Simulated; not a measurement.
# CoTe2 (Mattagamite): which magnetic order is lowest, part 2 of 2

A self-consistent run ends on one state, which hangs on the start. Several orders of CoTe2 (Mattagamite) are therefore started and their energies compared.

Plane-wave spin-polarised DFT; first run at PBE with U = 3.5 eV on Co d; each input names its own settings.

So far, largest site moment (μB): step 2 (order 1, typed as ferro ++) 1.27; step 3 (order 2, typed as antiferro +−) 1.22.

The database entry behind the starting cell is an old determination (1938), so it need not match the best structure at ambient conditions.

## (4) Run 3 (antiferro q=(1/2,1/2,0) +−+−)

Level of this step: PBE with U = 3.5 eV on Co d; plane-wave spin-polarised DFT, collinear, PAW, self-consistent single point; PAW set soft_1.

Wavevectors q are in fractions of the reciprocal vectors of the first cell as typed.

The shells start from the occupation matrices of the lowest run so far, in the hope that the orders share one orbital state.

The cell is doubled to 12 atoms to hold this order.

Contents of input.yaml:

```yaml
crystal:
  lattice:
    - [10.602, 0.0, 0.0]
    - [5.301, 6.298, 0.0]
    - [0.0, 0.0, 3.882]
  atoms:
    - { symbol: Co, position: [0.0, 0.0, 0.0], spin: 3.0 }
    - { symbol: Co, position: [0.5, 0.0, 0.0], spin: -3.0 }
    - { symbol: Co, position: [0.0, 0.5, 0.5], spin: 3.0 }
    - { symbol: Co, position: [0.5, 0.5, 0.5], spin: -3.0 }
    - { symbol: Te, position: [0.93, 0.36, 0.0] }
    - { symbol: Te, position: [0.43, 0.36, 0.0] }
    - { symbol: Te, position: [0.71, 0.86, 0.5] }
    - { symbol: Te, position: [0.21, 0.86, 0.5] }
    - { symbol: Te, position: [0.07, 0.64, 0.0] }
    - { symbol: Te, position: [0.57, 0.64, 0.0] }
    - { symbol: Te, position: [0.29, 0.14, 0.5] }
    - { symbol: Te, position: [0.79, 0.14, 0.5] }
magnetization:
  spin_polarized: true
kpoints:
  mp_grid: { grid: [3, 6, 6] }
hamiltonian:
  xc: pbe
  hubbard:
    occupation_matrices:
      a0_more:
        matrix:
          - [0.9361, 0.0, 0.0, -0.0248, 0.0358]
          - [0.0, 0.9072, 0.0256, 0.0, 0.0]
          - [0.0, 0.0256, 0.9383, 0.0, 0.0]
          - [-0.0248, 0.0, 0.0, 0.937, 0.0243]
          - [0.0358, 0.0, 0.0, 0.0243, 0.9215]
      a0_less:
        matrix:
          - [0.8175, 0.0, 0.0, -0.1469, 0.2209]
          - [0.0, 0.4105, 0.2723, 0.0, 0.0]
          - [0.0, 0.2723, 0.7753, 0.0, 0.0]
          - [-0.1469, 0.0, 0.0, 0.7648, 0.2157]
          - [0.2209, 0.0, 0.0, 0.2157, 0.6089]
      a1_more:
        matrix:
          - [0.9361, 0.0, 0.0, -0.0248, -0.0358]
          - [0.0, 0.9072, -0.0256, 0.0, 0.0]
          - [0.0, -0.0256, 0.9383, 0.0, 0.0]
          - [-0.0248, 0.0, 0.0, 0.937, -0.0243]
          - [-0.0358, 0.0, 0.0, -0.0243, 0.9215]
      a1_less:
        matrix:
          - [0.8175, 0.0, 0.0, -0.1469, -0.2209]
          - [0.0, 0.4105, -0.2723, 0.0, 0.0]
          - [0.0, -0.2723, 0.7753, 0.0, 0.0]
          - [-0.1469, 0.0, 0.0, 0.7648, -0.2157]
          - [-0.2209, 0.0, 0.0, -0.2157, 0.6089]
    sites:
      - { site: 0, l: d, u_eff: 3.5, starting_ns: [{ spin: up, occupation_matrix: a0_more }, { spin: down, occupation_matrix: a0_less }] }
      - { site: 1, l: d, u_eff: 3.5, starting_ns: [{ spin: up, occupation_matrix: a0_less }, { spin: down, occupation_matrix: a0_more }] }
      - { site: 2, l: d, u_eff: 3.5, starting_ns: [{ spin: up, occupation_matrix: a1_more }, { spin: down, occupation_matrix: a1_less }] }
      - { site: 3, l: d, u_eff: 3.5, starting_ns: [{ spin: up, occupation_matrix: a1_less }, { spin: down, occupation_matrix: a1_more }] }
    projectors: ortho-atomic
  pseudopotentials: { kind: paw, paw: { folder: soft_1 } }
scf:
  occupations: { method: fermi_dirac, width: 0.05 }
  lower_state_search: "off"
checkpoint:
  write: ground.run
  compress: false
  write_wavefunctions: false
  write_every: 100000
```

The run is started by

```
> dft run input.yaml --threads 4 --pin off --max-ram 15360MiB --backend cpu --events-out ev --progress --plain --runs-dir out
```

Numbers of over 12 decimals in the logs are rounded to 6 here.

What it wrote:

```text
[...]
Crystal: 12 atoms, lattice volume = 259.207 Å³
Basis set: ecut = 420 eV, 5101 PW (Γ)
Bands: 125, of which v1, the nominal top of the filled ones, is band 98 counted from 1 (97 counted from 0)
Symmetry: 4 space group operations
[...]
k-points: 40 of 108
[...]
Starting moments: Σ|m| = 12 μB on 4 of 12 sites
[...]
Free energy (F): -76338.571509 eV
[...]
Internal energy: -76338.517497 eV  (E = F + TS)
E sigma→0 (E₀):  -76338.544503 eV
Entropy (-TS):   -0.054012 eV (-4.501 meV/atom)
Fermi energy:    13.354560 eV
[...]
--- Specified on-site occupations, and those of the state reported ---
  electrons in the specified blocks: 32.0684 specified, 32.0840 found
[...]
Occupation matrices written to <dir>
[key lines of the parts left out:]
SCF converged after 20 iterations
Magnetization: 0.0000 μB (98.0000 up, 98.0000 down)
```

Run time: 45 s. Hardware: 4 threads of Arm Neoverse V1, shared host; peak memory 2.3 GiB; 2.9 min of CPU time.

Site moment by atom:

| atom | site moment (μB) |
| --- | --- |
| Co1 | 1.28 |
| Co2 | -1.28 |
| Co3 | 1.14 |
| Co4 | -1.14 |
| Te5 | -0.06 |
| Te6 | 0.06 |
| Te7 | 0.02 |
| Te8 | -0.02 |
| Te9 | -0.06 |
| Te10 | 0.06 |
| Te11 | 0.02 |
| Te12 | -0.02 |

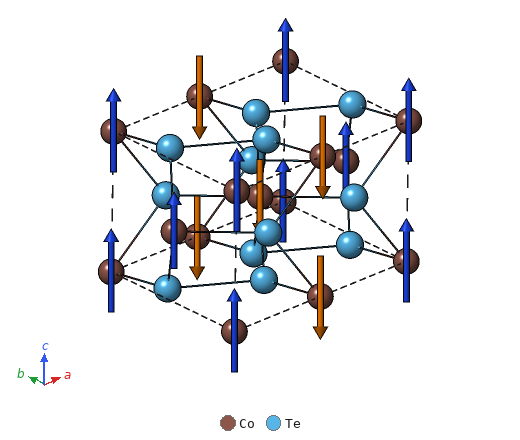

Site moment as arrows, the longest 1.28 μB. Up and down stand for the sign. Arrows give size and sign along the axis of quantisation, drawn up and down the page. The two directions have two colours. Bonds to atoms that aren't drawn are left out. Some periodic images of atoms are drawn too.

The run ends antiferromagnetic, with moments up to 1.28 μB, 38.1 meV an atom above the first run in free energy.

## (5) Start 4: antiferro q=(1/2,1/2,1/2) +−+−

A self-consistent run from these starting moments shows which magnetic state they lead to.

The shells start from the occupation matrices of the lowest run so far, in the hope that the orders share one orbital state.

This order needs a doubled cell of 12 atoms.

This run holds the same structure in another cell (c 3.882 → 6.570 Å, α 90.0 → 58.7°, β 90.0 → 36.2°).

Changes to input.yaml since step 4:

```diff
@@ -4,3 +4,3 @@
     - [5.301, 6.298, 0.0]
-    - [0.0, 0.0, 3.882]
+    - [5.301, 0.0, 3.882]
   atoms:
@@ -8,12 +8,12 @@
     - { symbol: Co, position: [0.5, 0.0, 0.0], spin: -3.0 }
-    - { symbol: Co, position: [0.0, 0.5, 0.5], spin: 3.0 }
-    - { symbol: Co, position: [0.5, 0.5, 0.5], spin: -3.0 }
+    - { symbol: Co, position: [0.75, 0.5, 0.5], spin: 3.0 }
+    - { symbol: Co, position: [0.25, 0.5, 0.5], spin: -3.0 }
     - { symbol: Te, position: [0.93, 0.36, 0.0] }
     - { symbol: Te, position: [0.43, 0.36, 0.0] }
-    - { symbol: Te, position: [0.71, 0.86, 0.5] }
-    - { symbol: Te, position: [0.21, 0.86, 0.5] }
+    - { symbol: Te, position: [0.46, 0.86, 0.5] }
+    - { symbol: Te, position: [0.96, 0.86, 0.5] }
     - { symbol: Te, position: [0.07, 0.64, 0.0] }
     - { symbol: Te, position: [0.57, 0.64, 0.0] }
-    - { symbol: Te, position: [0.29, 0.14, 0.5] }
-    - { symbol: Te, position: [0.79, 0.14, 0.5] }
+    - { symbol: Te, position: [0.04, 0.14, 0.5] }
+    - { symbol: Te, position: [0.54, 0.14, 0.5] }
 magnetization:
```

What it wrote:

```text
[...]
Crystal: 12 atoms, lattice volume = 259.207 Å³
Basis set: ecut = 420 eV, 5085 PW (Γ)
Bands: 125, of which v1, the nominal top of the filled ones, is band 98 counted from 1 (97 counted from 0)
Symmetry: 4 space group operations
[...]
k-points: 32 of 108 (time reversal used)
[...]
Starting moments: Σ|m| = 12 μB on 4 of 12 sites
[...]
Free energy (F): -76338.613716 eV
[...]
Internal energy: -76338.574471 eV  (E = F + TS)
E sigma→0 (E₀):  -76338.594093 eV
Entropy (-TS):   -0.039246 eV (-3.270 meV/atom)
Fermi energy:    13.283670 eV
[...]
--- Specified on-site occupations, and those of the state reported ---
  electrons in the specified blocks: 32.0684 specified, 32.0814 found
[...]
Occupation matrices written to <dir>
[key lines of the parts left out:]
SCF converged after 16 iterations
Magnetization: 0.0000 μB (98.0000 up, 98.0000 down)
```

The job ended after 51 s (4 threads; peak memory 1.9 GiB; 3.4 min of CPU time).

The run ends antiferromagnetic, with moments up to 1.25 μB, 34.6 meV an atom above the first run in free energy.

## (6) Start 5: antiferro q=(1/2,0,0) +−+−

A self-consistent run from these starting moments shows which magnetic state they lead to.

The shells start from the occupation matrices of the lowest run so far, in the hope that the orders share one orbital state.

This order needs a doubled cell of 12 atoms.

This run holds the same structure in another cell (b 8.232 → 6.298 Å, c 6.570 → 3.882 Å, α 58.7 → 90.0°, β 36.2 → 90.0°, γ 49.9 → 90.0°).

Changes to input.yaml since step 5:

```diff
@@ -3,4 +3,4 @@
     - [10.602, 0.0, 0.0]
-    - [5.301, 6.298, 0.0]
-    - [5.301, 0.0, 3.882]
+    - [0.0, 6.298, 0.0]
+    - [0.0, 0.0, 3.882]
   atoms:
@@ -8,12 +8,12 @@
     - { symbol: Co, position: [0.5, 0.0, 0.0], spin: -3.0 }
-    - { symbol: Co, position: [0.75, 0.5, 0.5], spin: 3.0 }
-    - { symbol: Co, position: [0.25, 0.5, 0.5], spin: -3.0 }
-    - { symbol: Te, position: [0.93, 0.36, 0.0] }
-    - { symbol: Te, position: [0.43, 0.36, 0.0] }
-    - { symbol: Te, position: [0.46, 0.86, 0.5] }
-    - { symbol: Te, position: [0.96, 0.86, 0.5] }
-    - { symbol: Te, position: [0.07, 0.64, 0.0] }
-    - { symbol: Te, position: [0.57, 0.64, 0.0] }
-    - { symbol: Te, position: [0.04, 0.14, 0.5] }
-    - { symbol: Te, position: [0.54, 0.14, 0.5] }
+    - { symbol: Co, position: [0.25, 0.5, 0.5], spin: 3.0 }
+    - { symbol: Co, position: [0.75, 0.5, 0.5], spin: -3.0 }
+    - { symbol: Te, position: [0.11, 0.36, 0.0] }
+    - { symbol: Te, position: [0.61, 0.36, 0.0] }
+    - { symbol: Te, position: [0.14, 0.86, 0.5] }
+    - { symbol: Te, position: [0.64, 0.86, 0.5] }
+    - { symbol: Te, position: [0.39, 0.64, 0.0] }
+    - { symbol: Te, position: [0.89, 0.64, 0.0] }
+    - { symbol: Te, position: [0.36, 0.14, 0.5] }
+    - { symbol: Te, position: [0.86, 0.14, 0.5] }
 magnetization:
```

What it wrote:

```text
[...]
Crystal: 12 atoms, lattice volume = 259.207 Å³
Basis set: ecut = 420 eV, 5115 PW (Γ)
Bands: 125, of which v1, the nominal top of the filled ones, is band 98 counted from 1 (97 counted from 0)
Symmetry: 4 space group operations
[...]
k-points: 32 of 108 (time reversal used)
[...]
Starting moments: Σ|m| = 12 μB on 4 of 12 sites
[...]
Free energy (F): -76338.643903 eV
[...]
Internal energy: -76338.598796 eV  (E = F + TS)
E sigma→0 (E₀):  -76338.621350 eV
Entropy (-TS):   -0.045107 eV (-3.759 meV/atom)
Fermi energy:    13.383633 eV
[...]
--- Specified on-site occupations, and those of the state reported ---
  electrons in the specified blocks: 32.0684 specified, 32.0756 found
[...]
Occupation matrices written to <dir>
[key lines of the parts left out:]
SCF converged after 17 iterations
Magnetization: 0.0000 μB (98.0000 up, 98.0000 down)
```

The job ended after 55 s (4 threads; peak memory 1.9 GiB; 3.6 min of CPU time).

The run ends antiferromagnetic, with moments up to 1.22 μB, 32.1 meV an atom above the first run in free energy.

## (7) Order 6, typed as antiferro q=(1/2,0,1/2) +−+−

To compare like with like, the orbital state of the lowest run so far is carried over.

This order needs a doubled cell of 12 atoms.

This run holds the same structure in another cell (c 3.882 → 6.570 Å, β 90.0 → 36.2°).

Changes to input.yaml since step 6:

```diff
@@ -4,3 +4,3 @@
     - [0.0, 6.298, 0.0]
-    - [0.0, 0.0, 3.882]
+    - [5.301, 0.0, 3.882]
   atoms:
@@ -8,12 +8,12 @@
     - { symbol: Co, position: [0.5, 0.0, 0.0], spin: -3.0 }
-    - { symbol: Co, position: [0.25, 0.5, 0.5], spin: 3.0 }
-    - { symbol: Co, position: [0.75, 0.5, 0.5], spin: -3.0 }
+    - { symbol: Co, position: [0.0, 0.5, 0.5], spin: 3.0 }
+    - { symbol: Co, position: [0.5, 0.5, 0.5], spin: -3.0 }
     - { symbol: Te, position: [0.11, 0.36, 0.0] }
     - { symbol: Te, position: [0.61, 0.36, 0.0] }
-    - { symbol: Te, position: [0.14, 0.86, 0.5] }
-    - { symbol: Te, position: [0.64, 0.86, 0.5] }
+    - { symbol: Te, position: [0.89, 0.86, 0.5] }
+    - { symbol: Te, position: [0.39, 0.86, 0.5] }
     - { symbol: Te, position: [0.39, 0.64, 0.0] }
     - { symbol: Te, position: [0.89, 0.64, 0.0] }
-    - { symbol: Te, position: [0.36, 0.14, 0.5] }
-    - { symbol: Te, position: [0.86, 0.14, 0.5] }
+    - { symbol: Te, position: [0.11, 0.14, 0.5] }
+    - { symbol: Te, position: [0.61, 0.14, 0.5] }
 magnetization:
```

What it wrote:

```text
[...]
Crystal: 12 atoms, lattice volume = 259.207 Å³
Basis set: ecut = 420 eV, 5069 PW (Γ)
Bands: 125, of which v1, the nominal top of the filled ones, is band 98 counted from 1 (97 counted from 0)
Symmetry: 4 space group operations
[...]
k-points: 40 of 108
[...]
Starting moments: Σ|m| = 12 μB on 4 of 12 sites
[...]
Free energy (F): -76338.543010 eV
[...]
Internal energy: -76338.498209 eV  (E = F + TS)
E sigma→0 (E₀):  -76338.520610 eV
Entropy (-TS):   -0.044801 eV (-3.733 meV/atom)
Fermi energy:    13.405250 eV
[...]
--- Specified on-site occupations, and those of the state reported ---
  electrons in the specified blocks: 32.0684 specified, 32.0748 found
[...]
Occupation matrices written to <dir>
[key lines of the parts left out:]
SCF converged after 17 iterations
Magnetization: 0.0000 μB (98.0000 up, 98.0000 down)
```

It took 41 s on 4 threads; peak memory 2.3 GiB.

The run ends antiferromagnetic, with moments up to 1.26 μB, 40.5 meV an atom above the first run in free energy.

## (8) Ranking

Lowest of the starts tried; no proof of the ground state. Ranking, by row:

| typed order | final state | order kept | energy over the lowest (meV an atom) | energy (meV a magnetic atom) | largest moment (μB) | net moment (μB a cell) | atoms |
| --- | --- | --- | --- | --- | --- | --- | --- |
| ferro ++ | ferromagnetic | yes | 0 | 0 | 1.265 | 2.001 | 6 |
| antiferro q=(1/2,0,0) +-+- | antiferromagnetic | yes | 32.08 | 96.24 | 1.222 | 0 | 12 |
| antiferro q=(1/2,1/2,1/2) +-+- | antiferromagnetic | yes | 34.6 | 103.8 | 1.247 | 0 | 12 |
| antiferro q=(1/2,1/2,0) +-+- | antiferromagnetic | yes | 38.11 | 114.3 | 1.28 | 0 | 12 |
| antiferro q=(1/2,0,1/2) +-+- | antiferromagnetic | yes | 40.49 | 121.5 | 1.258 | 0 | 12 |
| antiferro +- | antiferromagnetic | yes | 47.08 | 141.3 | 1.221 | 0 | 6 |

## (9) Check by the couplings

Couplings from a run on the lowest state (constrained moments), the nearest shells, then any above a tenth of the largest J:

| pair | distance (Å) | mean J (meV) | range within the shell (meV) |
| --- | --- | --- | --- |
| Co–Co | 3.88 | 6.05 | 0 |
| Co–Co | 4.55 | 6.31 | 0 |
| Co–Co | 5.30 | 0.436 | 0 |
| Co–Co | 6.30 | 0.509 | 0 |
| Co–Co | 6.57 | 1.67 | 0 |
| Co–Co | 7.13 | 0.359 | 0 |
| Co–Co | 7.40 | 1.67 | 0 |
| Co–Co | 7.76 | 3.19 | 0 |
| Co–Co | 8.23 | 1.11 | 2.1 |

With E = −Σ J e·e over ordered pairs, summed pair by pair out to 11.41 Å, the orders cost (meV a magnetic atom):

| typed order | self-consistent | from the couplings |
| --- | --- | --- |
| ferro ++ | 0.0 | 0.0 |
| antiferro q=(1/2,0,0) +-+- | 96.2 | 81.5 |
| antiferro q=(1/2,1/2,1/2) +-+- | 103.8 | 86.0 |
| antiferro q=(1/2,1/2,0) +-+- | 114.3 | 85.9 |
| antiferro q=(1/2,0,1/2) +-+- | 121.5 | 102.8 |
| antiferro +- | 141.3 | 110.7 |

## (10) Outcome

* lowest state found: ferromagnetic (typed ferro ++)
* largest site moment in that state: 1.27 μB
* net moment a cell in that state: 2 μB
* next state: antiferromagnetic, 96.2 meV a magnetic atom higher

**Reading.** Of the runs that finished, the ferromagnetic state from the start «ferro ++» lies lowest, with moments up to 1.27 μB, 96 meV a magnetic atom below the next, an antiferromagnetic state. The couplings rank the orders otherwise than the self-consistent runs; why was not tested.

Caveats: Only free energies at a smearing of 0.05 eV are compared; with states at the Fermi level the differences shift at zero width. Only 6 distinct collinear end states were compared; further patterns, canted and longer-period orders are not in the ranking. The cell is a database entry; whether it is the phase that this substance takes at low temperature was not checked, so the results belong to this structure alone. This state has no gap, for one spin at least. Whether the real crystal is a metal was not checked: correlation or a distortion that this level or cell lacks can open a gap in such compounds, and a U can create order in a metal.

[Logs and program files are shortened in this print: banners, set-up blocks, solver, clock and traceback lines can be left out without a mark of their own.]

[Logs are printed without paths, hosts, clocks, repeated set-up lines and the standing remarks that a program may print on its own settings, such as how far it seeks lower states.]

[Hosts, paths, dates, database ids (printed as entryN), source tags and the programs' standing remarks are cut or masked in the printed files.]

[Where a cell is said to come from a database of computed structures, the database is the Materials Project.]
